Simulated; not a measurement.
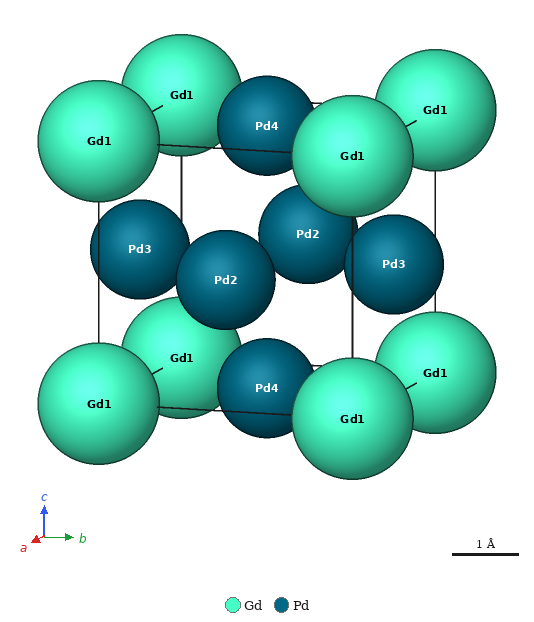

**Figure 1.** The input geometry (spheres-only view of the cell of the calculation, seen slightly off an axis; atoms are numbered from 1 in the order of the input).

**Run report: GdPd₃, single-point calculation (part 1 of 4)**

System: GdPd₃ (4 atoms in the cell).
Method: DFT, PBE, PAW with the program's default frozen-core files, scalar-relativistic, spin-polarised.

The structure derives from an entry of the Crystallography Open Database. It belongs to a series of runs on one base structure; here: total moment held at 2.81 μB, PAW files. Figures and captions count atoms from 1; the log counts them from 0 in places.

## The input
```yaml
crystal:
  lattice:
    - [4.08, 0.0, 0.0]
    - [0.0, 4.08, 0.0]
    - [0.0, 0.0, 4.08]
  atoms:
    - { symbol: Gd, position: [0.0, 0.0, 0.0], spin: 2.81 }
    - { symbol: Pd, position: [0.0, 0.5, 0.5] }
    - { symbol: Pd, position: [0.5, 0.0, 0.5] }
    - { symbol: Pd, position: [0.5, 0.5, 0.0] }
magnetization:
  spin_polarized: true
  initial_magnetization: 2.81
  spin_locking: { lock_magnetization: hard }
kpoints:
  mp_grid: { grid: [8, 8, 8] }
scf:
  occupations: { method: fermi_dirac, width: 0.05 }
hamiltonian:
  xc: pbe
  pseudopotentials: { kind: paw }
output:
  forces: true
  stress: true
  eigenvalues: true
  write_density: true
  write_potential: true
  elf: true
  volumetric_format: npy
```

Command:
```bash
dft run input.yaml --threads 2 --pin off --max-ram 6144MiB --backend cpu --events-out ev --progress --plain --runs-dir out
```

## Log
```
Warning: where an SCF of this run starts from atoms to list the orders of its open shells, Gd (site 0, from 0) starts with 6.64 μB on its 4f shell, in the place of the 2.81 μB that the deck gives it: an open f shell starts with all that it can hold by Hund's first rule. To start from spheres of the given moment, type scf.initial_density.shell_occupations: []
Warning: output.stress: scf.convergence.dr2_threshold = 1e-7 eV (the SCF's general default) is looser than the 4e-10 eV advised for a printed stress (1e-10 eV for each atom of the cell: 4). What an SCF threshold leaves in a stress goes as its square root, and in the free energy as the threshold itself, and one threshold admits the most on a small cell: of the crystals measured, under no hybrid functional and no lock of the moments, on runs that ended without the residual-converged pass, on stresses that held no estimate of that error, the worst erred by over 100 MPa in a component at 1e-7 eV an atom and by under 5 at 1e-10. Set scf.convergence.dr2_threshold to 4e-10 eV or tighter. The threshold is an SCF's pass mark: one that does not reach it within its budget of iterations ends unconverged, or closes short of it on a stop that the run arms, and scf.convergence.dr2_threshold's page says what that costs each kind of run
Engine: dft, aarch64-unknown-linux-gnu
Pseudopotentials: kind: paw
Pseudopotential: Gd, paw, valence charge 18, recommended cutoff 420 eV (normal), Gd.paw
Pseudopotential: Pd, paw, valence charge 18, recommended cutoff 420 eV (normal), Pd.paw
Functional definition: PBE
  parameter kappa = 0.804
  parameter beta = 0.06672455060314922
  exchange = pbe_x(kappa = kappa, mu = beta*pi^2/3)
  correlation = pbe_c(beta = beta)
Crystal: 4 atoms, lattice volume = 67.917 Å³
Basis set: ecut = 420 eV, 1357 PW (Γ), exchange–correlation on 60×60×60 points (8 copies of the dense FFT grid, shifted against one another)
Bands: 45, of which v1, the nominal top of the filled ones, is band 36 counted from 1 (35 counted from 0)
Symmetry: 48 space group operations
Space group: Pm-3m (ITA 221), of the structure as read, at distance tolerance 4.1e-5 Å
Magnetic group: BNS 221.92 (UNI 1594), of the structure as read, at distance tolerance 4.1e-5 Å
k-points: 35 of 512
Non-local potential: Gd, projectors of the file, l = 0: 3, l = 1: 2, l = 2: 2, l = 3: 3
Non-local potential: Pd, projectors of the file, l = 0: 2, l = 1: 2, l = 2: 2, l = 3: 1
PAW form: soft (Blöchl's): semilocal exchange-correlation on the pseudo side does not see the compensation charge
PAW one-centre angular grid: Gd, 590 points (default); XC on 64 Gauss nodes
PAW one-centre angular grid: Pd, 590 points (default); XC on 64 Gauss nodes
Initial density: superposition of atomic densities (chi_scale 0.1, normalization cell, long waves kept (reshape's long-wave potential 0.00 eV rms))
Starting moments: Σ|m| = 2.81 μB on 1 of 4 sites
Initial wavefunctions: pseudopotential atomic-orbital guess
Functional: x = pbe(κ = 0.804, μ = 0.2195149727645171), c = pbe(β = 0.06672455060314922)
```

The run behind this (4 atoms in its input) took 11 min on 2 threads of Arm Neoverse V1, with a peak memory of 3 GiB. The host was shared with other jobs. The program was a development build.
